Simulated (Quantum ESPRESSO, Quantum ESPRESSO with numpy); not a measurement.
## What limits the mobility in CaC2

Wanted: Fröhlich constants, polaron energies and a first estimate of mobilities in CaC2. The cell was relaxed beforehand at this level; its volume lies 8.4 % under that of the starting entry.

Calculated with Quantum ESPRESSO 7.5; DFT LDA, scalar-relativistic, plane waves, PseudoDojo norm-conserving pseudopotentials.

**1. The structure**

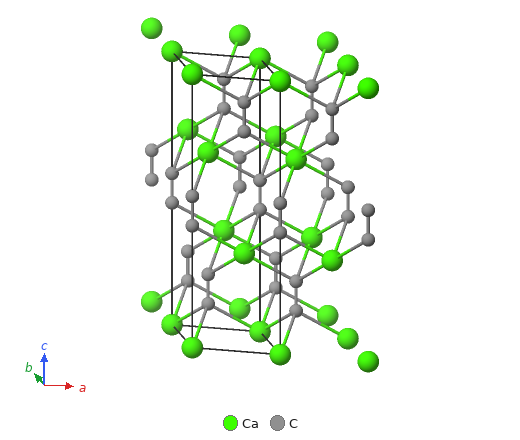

Start, viewed slightly off an axis; calcium green, carbon grey. 2×2×1 cells are drawn. This picture shows the conventional cell, with its axes. Bonds to atoms that aren't drawn are left out. Some periodic images of atoms are drawn too.

Coordinates:

```cif
data_structure
_symmetry_space_group_name_H-M 'P 1'
_symmetry_Int_Tables_number 1
_cell_length_a 4.4270
_cell_length_b 4.4270
_cell_length_c 4.4270
_cell_angle_alpha 50.384
_cell_angle_beta 50.384
_cell_angle_gamma 50.384
_cell_volume 47.42
loop_
_atom_site_label
_atom_site_type_symbol
_atom_site_fract_x
_atom_site_fract_y
_atom_site_fract_z
_atom_site_occupancy
Ca1 Ca 0.00000 0.00000 0.00000 1
C2 C 0.55393 0.55393 0.55393 1
C3 C 0.44607 0.44607 0.44607 1
```

**2. Ground state**

The self-consistent density of the unstrained cell, on which its band runs build.

Input file scf.in:

```
&control
   calculation = 'scf'
   prefix = 'x'
   outdir = './tmp'
   pseudo_dir = './pseudo'
   tprnfor = .true.
   tstress = .true.
/
&system
   ibrav = 0
   nat = 3
   ntyp = 2
   ecutwfc = 82.0
   occupations = 'fixed'
   nbnd = 11
/
&electrons
   conv_thr = 1.0d-12
   mixing_beta = 0.7
   electron_maxstep = 100
/
ATOMIC_SPECIES
 Ca     40.0780  Ca.upf
 C      12.0110  C.upf
CELL_PARAMETERS angstrom
     1.884351770    1.087931001    3.855343694
    -1.884351770    1.087931001    3.855343694
     0.000000000   -2.175862003    3.855343694
ATOMIC_POSITIONS crystal
 Ca     0.000000000   0.000000000   0.000000000
 C      0.553925699   0.553925699   0.553925699
 C      0.446074301   0.446074301   0.446074301
K_POINTS automatic
 6 6 6 0 0 0
```

Launch:

```console
$ OMP_NUM_THREADS=1 mpirun -n 4 pw.x -nk 4 -in scf.in > scf.out
```

Output:

```text
Program PWSCF v.7.5

     This program is part of the open-source Quantum ESPRESSO suite
     for quantum simulation of materials; please cite
         "P. Giannozzi et al., J. Phys.:Condens. Matter 21 395502 (2009);
         "P. Giannozzi et al., J. Phys.:Condens. Matter 29 465901 (2017);
         "P. Giannozzi et al., J. Chem. Phys. 152 154105 (2020);
     in publications or presentations arising from this work. More details at

     Message from routine setup:
[...]
Total force =     0.000030     Total SCF correction =     0.000000

     Computing stress (Cartesian axis) and pressure

          total   stress  (Ry/bohr**3)                   (kbar)     P=       -0.41
  -0.00000280  -0.00000000  -0.00000000           -0.41       -0.00       -0.00
  -0.00000000  -0.00000280  -0.00000000           -0.00       -0.41       -0.00
   0.00000000  -0.00000000  -0.00000280            0.00       -0.00       -0.41

     Writing all to output data dir ./tmp/x.save/ :
     XML data file, charge density, pseudopotentials, collected wavefunctions

   JOB DONE.
[key lines of the parts left out:]
!    total energy              =    -101.44843628 Ry
convergence has been achieved in  12 iterations
```

It took 15 s on 4 MPI ranks of Arm Neoverse V1, shared host; peak memory 0.08 GiB.

Numbers from this step:

| Property | Result |
| --- | --- |
| free energy | -1380.2763 eV |
| energy per atom | -460.0921 eV |
| volume per atom | 15.81 Å³ |
| pressure | -0.04100 GPa |
| gap on the ground-state mesh | 2.393 eV |

At this level the gap is 2.39 eV on the k-mesh of the self-consistent run, which can miss the band edges.

**3. Effective masses**

Central differences along 13 directions give the curvature at each extremum. Two step lengths are used, which the caption names.

Input file bands.in:

```
&control
  verbosity = 'high'
   calculation = 'bands'
   prefix = 'x'
   outdir = './tmp'
   pseudo_dir = './pseudo'
/
&system
  nbnd = 18
   ibrav = 0
   nat = 3
   ntyp = 2
   ecutwfc = 82.0
   occupations = 'fixed'
/
&electrons
  diago_full_acc = .true.
  diago_thr_init = 1.0d-9
   conv_thr = 1.0d-12
   mixing_beta = 0.7
   electron_maxstep = 100
/
ATOMIC_SPECIES
 Ca     40.0780  Ca.upf
 C      12.0110  C.upf
CELL_PARAMETERS angstrom
     1.884351770    1.087931001    3.855343694
    -1.884351770    1.087931001    3.855343694
     0.000000000   -2.175862003    3.855343694
ATOMIC_POSITIONS crystal
 Ca     0.000000000   0.000000000   0.000000000
 C      0.553925699   0.553925699   0.553925699
 C      0.446074301   0.446074301   0.446074301
K_POINTS crystal
 159
   0.000000000 -0.500000000 -0.500000000 1
   0.011996156 -0.511996156 -0.500000000 1
   0.006925984 -0.493074016 -0.513851968 1
   0.024543880 -0.475456120 -0.475456120 1
   0.013379973 -0.503585153 -0.509794820 1
   0.003585153 -0.513379973 -0.490205180 1
   0.025837707 -0.491127419 -0.482644856 1
  -0.008872581 -0.525837707 -0.517355144 1
      [... 151 more points cut here ...]
```

Launch:

```console
$ OMP_NUM_THREADS=1 mpirun -n 4 pw.x -nk 4 -in bands.in > bands.out
```

Output:

```text
[banner, memory and clock lines left out]
Program PWSCF v.7.5

     Atomic positions and unit cell read from directory:
     ./tmp/x.save/

     Message from routine setup:
     using ibrav=0 with symmetry is DISCOURAGED, use correct ibrav instead

     G-vector sticks info

     bravais-lattice index     =            0
     lattice parameter (alat)  =       8.3658  a.u.
     unit-cell volume          =     320.0179 (a.u.)^3
     number of atoms/cell      =            3
     number of atomic types    =            2
     number of electrons       =        18.00
[...]
-33.5888 -15.0075 -14.9459 -14.8398  -7.4789   1.1364   2.5330   3.3202
[...]
15.3407  16.5298

          k = 0.5873 0.3673-0.3828 (  4019 PWs)   bands (ev):

[...]
15.3422  16.5305

          k = 0.5873 0.3391-0.3546 (  4019 PWs)   bands (ev):

[...]
15.3236  16.4933

     [... levels at further points cut ...]
          k = 0.0325-0.0325-0.6067 (  4030 PWs)   bands (ev):

   -33.6069 -15.0396 -14.7872 -14.7853  -7.4772  -0.4902   3.1197   3.1378
     4.8168  10.3751  10.7154  10.8295  10.9234  11.1864  11.4709  12.5096
    12.6728  15.6174

     XML data file, pseudopotentials, collected wavefunctions
```

Elapsed: 55 s, on 4 MPI ranks; peak memory 0.08 GiB; 3.7 min of CPU time.

Numbers from this step:

| Quantity | Value |
| --- | --- |
| gap | 2.393 eV |
| least direct gap at the extrema | 3.788 eV |

Principal masses from central differences at 0.008 and 0.03 1/Å; none where several bands meet, where no mass tensor could be fitted or where the gap at the point is too small for a parabola; 0.04 and 0.08 1/Å away from Γ, extrapolated to zero step, since the plane-wave count jumps with k. Band extrema:

| band | point | k1 | k2 | k3 | valleys in the zone | degeneracy | E - E_VBM (eV) | direct gap there (eV) | m1 (m_e) | m2 (m_e) | m3 (m_e) | DOS mass of one valley (m_e) | conductivity mass (m_e) | non-parabolicity (1/eV) |
| --- | --- | --- | --- | --- | --- | --- | --- | --- | --- | --- | --- | --- | --- | --- |
| conduction | F | 0 | -0.5 | 0.5 | 3 | 1 | 2.393 | 3.837 | 0.623 | 0.802 | 1.11 | 0.822 | 0.8 | - |
| conduction | Γ | 0 | 0 | 0 | 1 | 2 | 2.881 | 3.788 | - | - | - | - | - | - |
| valence | T | 0.5 | 0.5 | -0.5 | 1 | 1 | 0 | 5.716 | 0.583 | 1.47 | 1.47 | 1.08 | 0.974 | - |

The refined gap is 2.393 eV, within a few meV of the value on the ground-state mesh.

**4. Deformation potentials**

Levels of different cells share no zero. Differences between bands need none; single edges are taken against the potential at the nuclei and a deep semicore band.

This step: DFT LDA, scalar-relativistic, plane waves, PseudoDojo norm-conserving pseudopotentials (Quantum ESPRESSO with numpy post-processing).

Numbers from this step:

* modulus for uniform scaling (Voigt): 66.8 GPa
* conduction volume potential: 4.811 eV, from the deepest semicore band
* valence volume potential: 2.809 eV, from the deepest semicore band
* longitudinal constants: 115.6, 115.6, 114.6 GPa, along x, y and z of the run's Cartesian frame, ions relaxed
* effective acoustic potentials: 4.71, 3.53 eV, electrons and holes, as the scattering model takes them: the volume part, with a shear part where a uniaxial potential or b and d were obtained; below cubic symmetry the r.m.s. over the strain directions that were run, each counted once
* bulk modulus: 66.8 GPa
* volume deformation potential of the gap: 2.002 eV, dE_gap/dlnV
* pressure coefficient of the gap: -29.5 meV/GPa

Central differences at +-0.01; hydro per unit volume strain; mean over a degenerate set; potential at the nuclei: smooth potential under a Gaussian of 0.2 Å, mean over atoms; neither reference gives absolute potentials. Deformation, by row:

| strain | band | point | kx (Å⁻¹) | ky (Å⁻¹) | kz (Å⁻¹) | dE/d(strain), from the electrostatic potential at the nuclei (eV) | the same from the deepest semicore band (eV) | lowest branch less the mean (eV) | highest branch less the mean (eV) |
| --- | --- | --- | --- | --- | --- | --- | --- | --- | --- |
| hydro | conduction | F | -0.834 | -0.481 | 0.543 | 2.533 | 4.811 | - | - |
| hydro | conduction | Γ | 0 | 0 | 0 | 3.169 | 5.446 | 0 | 0 |
| hydro | valence | T | 0 | 0 | -0.815 | 0.531 | 2.809 | - | - |
| xx | conduction | F | -0.834 | -0.481 | 0.543 | 3.847 | 6.043 | - | - |
| xx | conduction | F | 0 | 0.963 | 0.543 | 5.097 | 7.293 | - | - |
| xx | conduction | Γ | 0 | 0 | 0 | 2.072 | 4.268 | -2.626 | 2.626 |
| xx | valence | T | 0 | 0 | -0.815 | 2.631 | 4.827 | - | - |
| zz | conduction | F | -0.834 | -0.481 | 0.543 | -0.927 | 1.51 | - | - |
| zz | conduction | Γ | 0 | 0 | 0 | 5.345 | 7.781 | 0 | 0 |
| zz | valence | T | 0 | 0 | -0.815 | -3.681 | -1.244 | - | - |

One per cent more volume, by uniform scaling, moves the gap of 2.39 eV by +20 meV.

**5. Zone-centre phonons and dielectric response**

The response to fields and displacements at Γ gives ε∞, the Born charges and the optical modes.

This step: DFT LDA, scalar-relativistic, plane waves, PseudoDojo norm-conserving pseudopotentials (Quantum ESPRESSO 7.5).

Input file ph.in:

```
phonons
&inputph
   prefix = 'x'
   outdir = './tmp'
   fildyn = 'g.dyn'
   tr2_ph = 1.0d-16
   epsil = .true.
/
0.000000000 0.000000000 0.000000000
```

scf.in is that of step 2.

Launch:

```console
$ OMP_NUM_THREADS=1 mpirun -n 4 ph.x -nk 4 -in ph.in > ph.out
```

Output:

```text
[banner, memory and clock lines left out]
Program PHONON v.7.5

     ./tmp/x.save/

     IMPORTANT: XC functional enforced from input :
     Exchange-correlation= PW
                           (   1   4   0   0   0   0   0)
     Any further DFT definition will be discarded
     Please, verify this is what you really want

     G-vector sticks info

     Reading collected, re-writing distributed wavefunctions in ./tmp/

     Number and degeneracy of irreps per q-point
       N         xq(1)         xq(2)         xq(3)   N irreps
[...]
freq (    8) =       8.725906 [THz] =     291.064883 [cm-1]
     freq (    9) =      57.794916 [THz] =    1927.830873 [cm-1]
 **************************************************************************

     Mode symmetry, D_3d (-3m)  point group:

     freq (   1-   2) =         -2.4  [cm-1]   --> E_u  L_3'       I
     freq (   3-   3) =          3.5  [cm-1]   --> A_2u L_2'       I
     freq (   4-   4) =        243.3  [cm-1]   --> A_2u L_2'       I
     freq (   5-   6) =        267.7  [cm-1]   --> E_g  L_3        R
     freq (   7-   8) =        291.1  [cm-1]   --> E_u  L_3'       I
     freq (   9-   9) =       1927.8  [cm-1]   --> A_1g L_1        R
```

Elapsed: 5.3 min, on 4 MPI ranks; peak memory 0.14 GiB; 21 min of CPU time.

ε∞:

```
3.60 0.00 0.00
0.00 3.60 0.00
0.00 0.00 4.84
```

Born charge (rows field, columns displacement), before the sum rule (e), principal values of the symmetric part by kind of site:

| atom | atoms with these values | low | middle | high | mean |
| --- | --- | --- | --- | --- | --- |
| Ca1 | 1 | 2.32 | 2.32 | 2.45 | 2.36 |
| C2 | 2 | -1.22 | -1.16 | -1.16 | -1.18 |

In full for Ca1:

```
2.32 0.00 0.00
0.00 2.32 0.00
0.00 0.00 2.45
```

Normalised displacements of the dynamical-matrix file; no sum rule. Modes at Γ, with each element's share of the kinetic energy:

| mode | frequency (cm⁻¹) | symmetry | Ca % | C % |
| --- | --- | --- | --- | --- |
| 1 | -2.4 | E_u L_3' I | 63 | 37 |
| 2 | -2.4 | E_u L_3' I | 63 | 37 |
| 3 | 3.5 | A_2u L_2' I | 63 | 37 |
| 4 | 243.3 | A_2u L_2' I | 37 | 63 |
| 5 | 267.7 | E_g L_3 R | 0 | 100 |
| 6 | 267.7 | E_g L_3 R | 0 | 100 |
| 7 | 291.1 | E_u L_3' I | 37 | 63 |
| 8 | 291.1 | E_u L_3' I | 37 | 63 |
| 9 | 1927.8 | A_1g L_1 R | 0 | 100 |

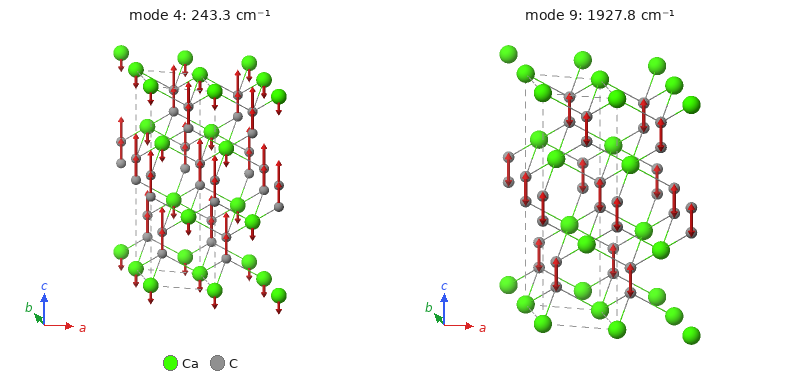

Displacement patterns of modes 4 and 9 at Γ; arrows are exaggerated. Bonds to atoms that aren't drawn are left out. 2×2×1 conventional cells are drawn. Some periodic images of atoms are drawn too.

**6. Modes, infrared intensities and the static constant**

The dynamical matrix is diagonalised with the sum rule, and the modes' dipoles give the ionic part of the static constant.

Input file dynmat.in:

```
&input
   fildyn = 'g.dyn'
   asr = 'simple'
   fileig = 'dynmat.eig'
   lperm = .true.
/
```

Launch:

```console
$ dynmat.x -in dynmat.in > dynmat.out
```

Output:

```text
[banner, memory and clock lines left out]
Program DYNMAT v.7.5

     Reading Dynamical Matrix from file g.dyn
     ...Force constants read
     ...epsilon and Z* read
     A direction for q was not specified:TO-LO splitting will be absent

     Polarizability (A^3 units)
     multiply by 0.498980 for Clausius-Mossotti correction
         9.805425   -0.000000   -0.000000
        -0.000000    9.805425    0.000000
        -0.000000    0.000000   14.491309

     IR activities are in (D/A)^2/amu units

# mode   [cm-1]    [THz]      IR
    1     -0.00   -0.0000    0.0000
[...]
... with zone-center polar mode contributions
[...]
-0.000000    7.972755   -0.000000
        -0.000000   -0.000000   11.841941

00     0.000000   0.000000   )
 (  0.651030   0.000000     0.004725   0.000000    -0.000000   0.000000   )
 (  0.651030   0.000000     0.004725   0.000000     0.000000   0.000000   )
     freq (    9) =      57.794802 [THz] =    1927.827069 [cm-1]
 ( -0.000000   0.000000     0.000000   0.000000    -0.000000   0.000000   )
 ( -0.000000   0.000000     0.000000   0.000000    -0.707107   0.000000   )
 (  0.000000   0.000000    -0.000000   0.000000     0.707107   0.000000   )
 **************************************************************************
```

It took 0.46 s on 1 thread; peak memory 0.14 GiB.

Unit eigenvectors of the mass-weighted matrix after the sum rule; no LO-TO term. The modes at Γ (shares of kinetic energy by element, %):

| mode | frequency (cm⁻¹) | symmetry | Ca % | C % |
| --- | --- | --- | --- | --- |
| 1 | 0.0 | E_u L_3' I | 63 | 37 |
| 2 | 0.0 | E_u L_3' I | 63 | 37 |
| 3 | 0.0 | A_2u L_2' I | 63 | 37 |
| 4 | 243.3 | A_2u L_2' I | 37 | 63 |
| 5 | 267.7 | E_g L_3 R | 0 | 100 |
| 6 | 267.7 | E_g L_3 R | 0 | 100 |
| 7 | 291.1 | E_u L_3' I | 37 | 63 |
| 8 | 291.1 | E_u L_3' I | 37 | 63 |
| 9 | 1927.8 | A_1g L_1 R | 0 | 100 |

Each mode apart, no LO-TO term. Infrared lines, with heights relative to the strongest:

| position (cm⁻¹) | lines merged | label | IR intensity, relative |
| --- | --- | --- | --- |
| 243 | 1 | A_2u L_2' I | 56 |
| 268 | 2 | E_g L_3 R | 0.0 |
| 291 | 2 | E_u L_3' I | 100 |
| 1928 | 1 | A_1g L_1 R | 0.0 |

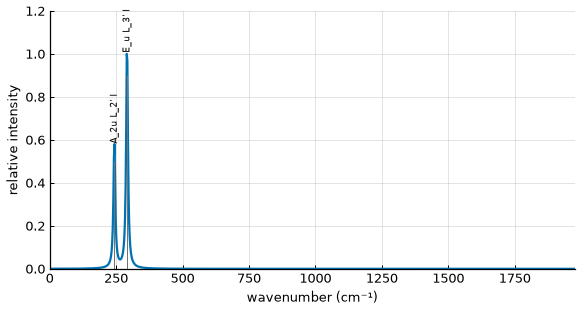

The infrared spectrum, broadened with Lorentzians of width 8 cm⁻¹; bars mark the lines.

ε₀ (ions relaxed, fixed cell):

```
 7.97  0.00  0.00
 0.00  7.97  0.00
 0.00  0.00 11.84
```

**7. Zone-centre modes with the field of longitudinal waves**

Input file dynmat.in:

```
&input
   fildyn = 'g.dyn'
   asr = 'simple'
   fileig = 'dynmat.eig'
   q(1) = 1.0
   q(2) = 0.0
   q(3) = 0.0
/
```

Launch:

```console
$ dynmat.x -in dynmat.in > dynmat.out
```

Output:

```text
[banner, memory and clock lines left out]
Program DYNMAT v.7.5

     Reading Dynamical Matrix from file g.dyn
     ...Force constants read
     ...epsilon and Z* read

     Polarizability (A^3 units)
     multiply by 0.498980 for Clausius-Mossotti correction
         9.805425   -0.000000   -0.000000
        -0.000000    9.805425    0.000000
        -0.000000    0.000000   14.491309

     IR activities are in (D/A)^2/amu units

# mode   [cm-1]    [THz]      IR
    1     -0.00   -0.0000    0.0000
    2      0.00    0.0000    0.0000
    3      0.00    0.0000    0.0000
[...]
freq (    7) =       8.726349 [THz] =     291.079654 [cm-1]
 ( -0.000000   0.000000    -0.390225   0.000000     0.000000   0.000000   )
 (  0.000000   0.000000     0.651047   0.000000    -0.000000   0.000000   )
 ( -0.000000   0.000000     0.651047   0.000000    -0.000000   0.000000   )
     freq (    8) =      12.989270 [THz] =     433.275401 [cm-1]
[...]
freq (    9) =      57.794802 [THz] =    1927.827069 [cm-1]
[...]
(  0.000000   0.000000    -0.000000   0.000000    -0.707107   0.000000   )
 (  0.000000   0.000000     0.000000   0.000000     0.707107   0.000000   )
 **************************************************************************
```

Elapsed: 0.46 s, on 1 thread; peak memory 0.14 GiB.

**8. Zone-centre modes with the field of longitudinal waves**

Input file dynmat.in:

```
&input
   fildyn = 'g.dyn'
   asr = 'simple'
   fileig = 'dynmat.eig'
   q(1) = 0.0
   q(2) = 0.0
   q(3) = 1.0
/
```

Launch:

```console
$ dynmat.x -in dynmat.in > dynmat.out
```

Output:

```text
[banner, memory and clock lines left out]
Program DYNMAT v.7.5

     Reading Dynamical Matrix from file g.dyn
     ...Force constants read
     ...epsilon and Z* read

     Polarizability (A^3 units)
     multiply by 0.498980 for Clausius-Mossotti correction
         9.805425   -0.000000   -0.000000
        -0.000000    9.805425    0.000000
        -0.000000    0.000000   14.491309

     IR activities are in (D/A)^2/amu units

# mode   [cm-1]    [THz]      IR
    1     -0.00   -0.0000    0.0000
    2      0.00    0.0000    0.0000
    3      0.00    0.0000    0.0000
[...]
freq (    7) =       8.726349 [THz] =     291.079654 [cm-1]
 ( -0.000001   0.000000    -0.390225   0.000000    -0.000000   0.000000   )
 (  0.000001   0.000000     0.651047   0.000000     0.000000   0.000000   )
 (  0.000001   0.000000     0.651047   0.000000     0.000000   0.000000   )
     freq (    8) =      11.408632 [THz] =     380.550996 [cm-1]
[...]
freq (    9) =      57.794802 [THz] =    1927.827069 [cm-1]
[...]
( -0.000000   0.000000    -0.000000   0.000000    -0.707107   0.000000   )
 (  0.000000   0.000000     0.000000   0.000000     0.707107   0.000000   )
 **************************************************************************
```

Wall time 0.47 s (1 thread); peak memory 0.14 GiB.

(Continued in part 2 of 2.)

[Launcher and loader lines and one remark on files are left out of these logs.]

[Logs are printed without paths, hosts, clocks, repeated set-up lines and the standing remarks that a program may print on its own settings, such as how far it seeks lower states.]

[Hosts, paths, dates, database ids (printed as entryN), source tags and the programs' standing remarks are cut or masked in the printed files.]
